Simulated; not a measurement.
## TlCrS2: single-point calculation

The run: single-point calculation of TlCrS2 (R3m, 4 atoms in the cell). Method and program: DFT PBE, scalar-relativistic, plane waves, PAW, spin-polarised.

The structure derives from an entry of the Crystallography Open Database. It belongs to a series of runs on one base structure; here: states of the whole zone by energy, transport at constant relaxation time. Figures and captions count atoms from 1; the log counts them from 0 in places.

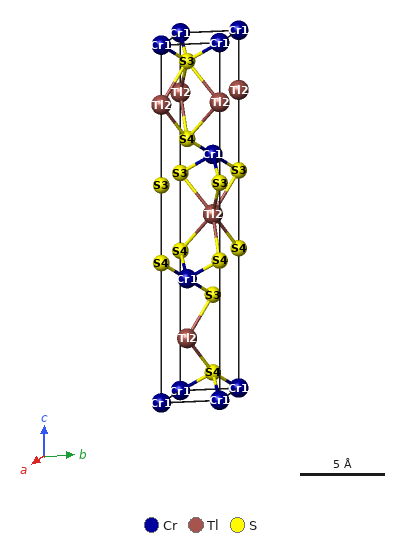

Figure 1. The input geometry (ball-and-stick view of the cell 3 times as large as that of the calculation, set on its symmetry axes, seen slightly off an axis; atoms are numbered from 1 in the order of the input). An atom can appear more than once, as a periodic image.

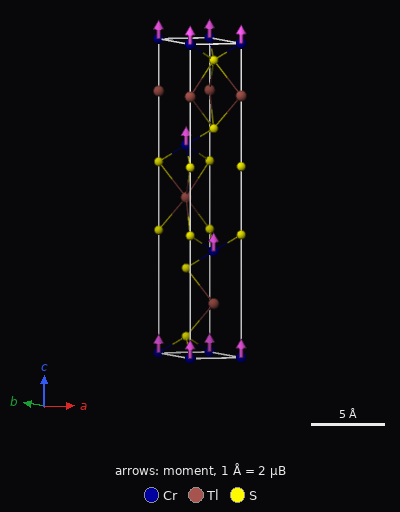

Figure 2. Magnetic moments of the sites as pink arrows (ball-and-stick view of the cell 3 times as large as that of the calculation, set on its symmetry axes, seen at an oblique angle); small moments hardly show. The run is collinear, so the axis drawn is arbitrary. Site moments: Cr1 (2.67 μB). They are counted near the atoms and needn't add up to the moment of the cell. Atoms are counted from 1 in the order of the input.

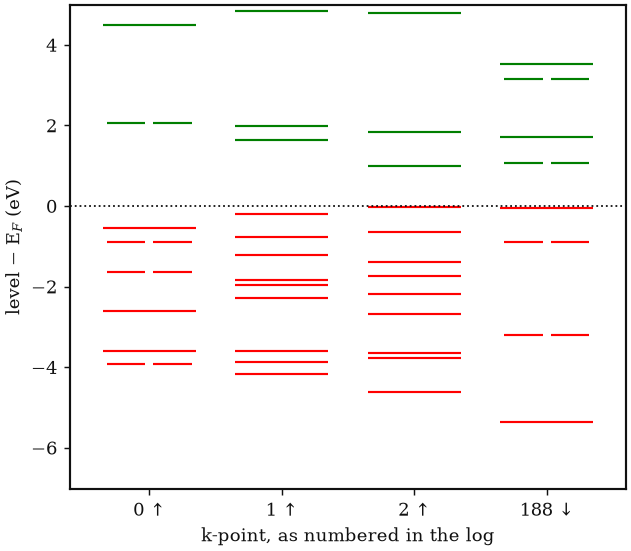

Figure 3. Kohn–Sham levels near the Fermi level (dotted) at the few k-points that the log prints; levels within 0.02 eV of each other stand side by side. The system is metallic on the full mesh.

The input that produced these results follows, with the program's output.

### Input
```yaml
crystal:
  lattice:
    - [1.771635818, 1.0228544164, 7.2849442173]
    - [-1.771635818, 1.0228544164, 7.2849442173]
    - [0.0, -2.0457088328, 7.2849442173]
  atoms:
    - { symbol: Cr, position: [0.0002303452, 0.0002303452, 0.0002303452], spin: 2.94 }
    - { symbol: Tl, position: [0.8335209385, 0.8335209385, 0.8335209385] }
    - { symbol: S, position: [0.6084476822, 0.6084476822, 0.6084476822] }
    - { symbol: S, position: [0.391101034, 0.391101034, 0.391101034] }
basis:
  ecutwfc: 420
  ecutrho_ratio: 4
kpoints:
  mp_grid: { grid: [12, 12, 12] }
hamiltonian:
  xc: pbe
scf:
  occupations: { method: gaussian, width: 0.05 }
  lower_state_search: "off"
output:
  forces: true
  stress: true
  eigenvalues: true
  populations: true
  states_by_energy: { minimum_broadening: 0.05 }
magnetization:
  spin_polarized: true
checkpoint:
  read: start.run
  write: ck
  compress: false
  write_wavefunctions: false
  write_every: 100000
```

Command:
```bash
dft run input.yaml --threads 4 --pin off --max-ram 9216MiB --backend cpu --events-out ev --progress --plain --runs-dir out
```

### The program's output
```
basis.fft_grid_basis auto: the FFT boxes are laid along the combinations [[1, 0, -1], [0, 1, -1], [0, 0, 1]] of the cell's own vectors, 3.543, 3.543 and 7.567 Å long. The dense box has 24×24×54 points. Along the cell's own vectors, as sized, it would have 54×54×54, 5.06 times as many. Of the 6 symmetry operations that the crystal satisfies within crystal.symmetry.tolerance (time reversal apart; of a slab, those that keep its plane) the dense box along the cell's own vectors carries 6, and the one as laid loses 4 of those. basis.fft_grid_basis: typed keeps the cell's own vectors: state it where this run's energies or levels are differenced outside the engine with another run's, or held beside a run that keeps those vectors.
Engine: dft, aarch64-unknown-linux-gnu
Pseudopotentials: kind: paw
Pseudopotential: Cr, paw, valence charge 14, recommended cutoff 420 eV (normal), Cr.paw
Pseudopotential: Tl, paw, valence charge 13, recommended cutoff 420 eV (normal), Tl.paw
Pseudopotential: S, paw, valence charge 6, recommended cutoff 420 eV (normal), S.paw
Functional definition: PBE
  parameter kappa = 0.804
  parameter beta = 0.06672455060314922
  exchange = pbe_x(kappa = kappa, mu = beta*pi^2/3)
  correlation = pbe_c(beta = beta)
Crystal: 4 atoms, lattice volume = 79.207 Å³
Basis set: ecut = 420 eV, 1525 PW (Γ), FFT grids on a1−a3, a2−a3, a3, exchange–correlation on 48×48×108 points (8 copies of the dense FFT grid, shifted against one another)
Bands: 26, of which v1, the nominal top of the filled ones, is band 20 counted from 1 (19 counted from 0)
Symmetry: 6 space group operations
Space group: R3m (ITA 160), of the structure as read, at distance tolerance 4.3e-5 Å
Magnetic group: BNS 160.65 (UNI 1295), of the structure as read, at distance tolerance 4.3e-5 Å
k-points: 189 of 1728 (time reversal used)
Non-local potential: Cr, projectors of the file, l = 0: 3, l = 1: 2, l = 2: 3, l = 3: 1
Non-local potential: Tl, projectors of the file, l = 0: 2, l = 1: 2, l = 2: 2, l = 3: 1
Non-local potential: S, projectors of the file, l = 0: 2, l = 1: 2, l = 2: 2
PAW form: soft (Blöchl's): semilocal exchange-correlation on the pseudo side does not see the compensation charge
PAW one-centre angular grid: Cr, 590 points (default); XC on 64 Gauss nodes
PAW one-centre angular grid: Tl, 590 points (default); XC on 64 Gauss nodes
PAW one-centre angular grid: S, 110 points (default); XC on 64 Gauss nodes
Initial density: read from a saved state, or passed on in memory by an earlier SCF of this step, an earlier step, the calling program or the single point that the run made first
Stability of the state it starts from, as read at its close in the collinear treatment: not read negative (Ritz values of 1 − χ₀K, real part plus size of imaginary part, from 1.2 to 2.1, by its mixing steps under the symmetry group of the SCF that read it); its run was given moments
Starting moments: Σ|m| = 2.94 μB on 1 of 4 sites; this step starts from the density that it was given
Initial wavefunctions: pseudopotential atomic-orbital guess
Functional: x = pbe(κ = 0.804, μ = 0.2195149727645171), c = pbe(β = 0.06672455060314922)
iter 1 solved again at ethr=1.15e-7 eV; its pass at ethr=3.10e-3 eV (dr2=4.50e-5 eV) is discarded
SCF iter   1: F=—  HF=-16628.302966 eV  |F-HF|=—  |Δ(HF+E_count)|=         —  Δρ=2.72e-7 (↑2.72e-7 ↓2.43e-7)  dr2=9.59e-11  dr2_m=1.51e-11  M=2.997 μB ∫|m|=3.272 μB  β_m=0.30  ethr=1.15e-7  ⟨swp⟩=3.0  Hψ=68578  notcnv=0
eigensolver tolerance schedule: the retry pair's looser diagonalisation over-reported the residual by 469123.17 of it (diagonalisation noise at an unbounded share of the residual, at the tolerance the schedule requests for it); recorded, not acted on — ethr = c·dr2/N_el stays at c = 1.0e-1
preconditioner: auto → Kerker (q_TF=auto, 2.424 Å⁻¹)  [metal: Δε(μ)=0.010 eV  Ē_g=10.065 eV  σ=0.050 eV  W_gap=0.11  n_scr=22 (ndim 8)  ℏωp=23.2 eV  f_vac=0.000  D(μ)=0.34/eV (n_scr^D=2)]
spin=Collinear: Kerker preconditioning applied to the charge; magnetization (m = ρ↑ − ρ↓) channel mixes plain (no charge-response kernel on spin).
SCF iter   2: F=-16628.302966 eV  HF=-16628.302966 eV  |F-HF|=3.64e-12  |Δ(HF+E_count)|=   2.10e-9  Δρ=5.45e-8 (↑5.45e-8 ↓1.66e-8)  dr2=2.72e-12  dr2_m=4.20e-13  M=2.997 μB ∫|m|=3.272 μB  ethr=1.00e-12  ⟨swp⟩=5.8  Hψ=36230  notcnv=0
SCF 1 converged in 2 iterations: F = -16628.302966 eV  dr2 = 2.72e-12
  greatest PAW one-centre occupation: 1.000 electrons in one spin orbital (limit 2), on the Cr atom at site 0 (counted from 0), in its partial waves of l = 0
NSCF: frozen V_eff on 8 k-points
SCF converged after 2 iterations
Magnetization: 2.9965 μB (20.9983 up, 18.0017 down)
Absolute magnetization: 3.2720 μB (∫|ρ↑−ρ↓|, with the PAW one-centre terms)
Spin contamination: 0.0611 ħ² per cell (⟨S²⟩ above its minimum at these occupations)
Per-site moments (μB) at R_I (Å): [(2.668435354929437, 0.9905286843651958), (0.011925527708346454, 1.2902026993948796), (-0.043441869428104594, 0.9948586884874139), (-0.03640595488186224, 0.9905286843651958)]
Free energy (F): -16628.302966 eV
Harris-Foulkes:  -16628.302966 eV  (|F-HF|=3.64e-12)
Internal energy: -16628.302536 eV  (E = F + TS)
E sigma→0 (E₀):  -16628.302751 eV
Entropy (-TS):   -0.000430 eV (-0.107 meV/atom)
Fermi energy:    10.020653 eV
--- Per-component energies (eV) ---
  E_band       = -234.074846
  E_kinetic    = 889.841105
  E_local      = -3132.663994  (includes V_loc(G=0)·N_el)
  E_nonlocal   = 456.210981
  E_hartree    = 1285.164985
  E_xc         = -565.400215
  E_vxc        = -495.911130  (∫ρ·V_xc dr)
  E_paw        = -12560.336954  (= ΣΔE_a)
  E_vpaw       = -521.882282  (= ΣTr[D̂ρ^β])
  E_aug_tail   = 0.000412  (compensation charges beyond the density's cutoff)
  E_ewald      = -3001.118855
  E_smearing   = -0.000430  (= −TS)
  E_closure    = -0.000000  (closes the sum)
  Σ components = -16628.302966   (vs F -16628.302966, Δ=0.00e0)
--- Forces (eV/Å), atoms counted from 1 ---
  atom   1  Cr     0.00000000     0.00000000     0.00901054
  atom   2  Tl     0.00000000     0.00000000     0.00096534
  atom   3  S      0.00000000     0.00000000    -0.00292170
  atom   4  S     -0.00000000    -0.00000000    -0.00705422
  max |Σ_I F_I| component: 4.02e-8 eV/Å
--- Stress (GPa, compression-positive) ---
        3.591188      -0.000000      -0.000000
       -0.000000       3.591188       0.000000
       -0.000000       0.000000       3.605697
  P = ⅓ Tr σ = 3.5960 GPa (35.960 kbar)
--- Band table (eV; the first three rows and the last of 378) ---
  k-point 0 ↑: bands = ["-62.9367", "-34.3039", "-34.2759", "-34.2759", "-4.3241", "-2.7483", "-1.7467", "-1.7467", "-1.7396", "-1.4273", "-1.4273", "1.5407", "6.1072", "6.1072", "6.4241", "7.4152", "8.3828", "8.3828", "9.1150", "9.1150", "9.4804", "12.0801", "12.0801", "14.5231", "15.5678", "16.7457"]
  k-point 1 ↑: bands = ["-62.9366", "-34.3036", "-34.2775", "-34.2763", "-4.2496", "-2.7387", "-1.7585", "-1.7224", "-1.7114", "-1.4313", "-1.4254", "1.6482", "5.8518", "6.1420", "6.4267", "7.7318", "8.0689", "8.1877", "8.7961", "9.2401", "9.8202", "11.6692", "12.0122", "14.8658", "15.6459", "16.6837"]
  k-point 2 ↑: bands = ["-62.9363", "-34.3030", "-34.2819", "-34.2773", "-4.0349", "-2.7136", "-1.7913", "-1.6553", "-1.6365", "-1.4423", "-1.4204", "1.9714", "5.4069", "6.2361", "6.3618", "7.3420", "7.8447", "8.2816", "8.6341", "9.3715", "9.9857", "11.0195", "11.8685", "14.8151", "15.0275", "16.0919"]
  k-point 188 ↓: bands = ["-60.0001", "-31.4212", "-31.3826", "-31.3826", "-4.1461", "-3.0387", "-1.7405", "-1.7405", "-1.7281", "-1.4248", "-1.4248", "2.4637", "4.6475", "6.8096", "6.8096", "9.1237", "9.1237", "9.9627", "11.0878", "11.0878", "11.7437", "13.1601", "13.1601", "13.5420", "15.0359", "17.1846"]
--- Löwdin populations: 4 sites ---
  site symbol       q [e]    m [muB]
     0     Cr     13.3015     3.0387
     1     Tl     12.8227     0.0359
     2      S      6.3489    -0.0619
     3      S      6.3520    -0.0543
  spilling = 0.004484 (of n_electrons = 39.000000)
```

### File populations.tsv
```
# site	symbol	l	j	q_up	q_dn
# orbitals = lowdin
# n_electrons = 39.000000
# spilling = 0.004484
0	Cr	0_3S	-	0.996368	0.996627
0	Cr	0_4S	-	0.278163	0.224417
0	Cr	1_3P	-	2.997048	2.997078
0	Cr	2_3D	-	3.898531	0.913307
1	Tl	0_6S	-	0.866139	0.867306
1	Tl	1_6P	-	0.572344	0.535041
1	Tl	2_5D	-	4.990824	4.991034
2	S	0_3S	-	0.865247	0.861660
2	S	1_3P	-	2.278227	2.343736
3	S	0_3S	-	0.864400	0.861122
3	S	1_3P	-	2.284480	2.342015
```

### Summary

- outcome: converged
- space group (tolerance 0.01 Å): R3m (160)
- electrons treated: 39
- free energy: −16628.3030 eV
- Fermi energy: 10.021 eV
- gap on the k-point mesh: none (metallic)
- net moment of the cell: 3.00 μB
- integrated absolute moment: 3.27 μB
- pressure: 3.60 GPa
- largest force (length of the vector): 0.009 eV/Å
- hardware: 4 threads of Arm Neoverse V2, 24 GiB of memory available, shared host
- wall time: 8.7 min (CPU time 32 min)
- peak memory: 1.8 GiB

Spin–orbit coupling is left out, which matters for Tl.
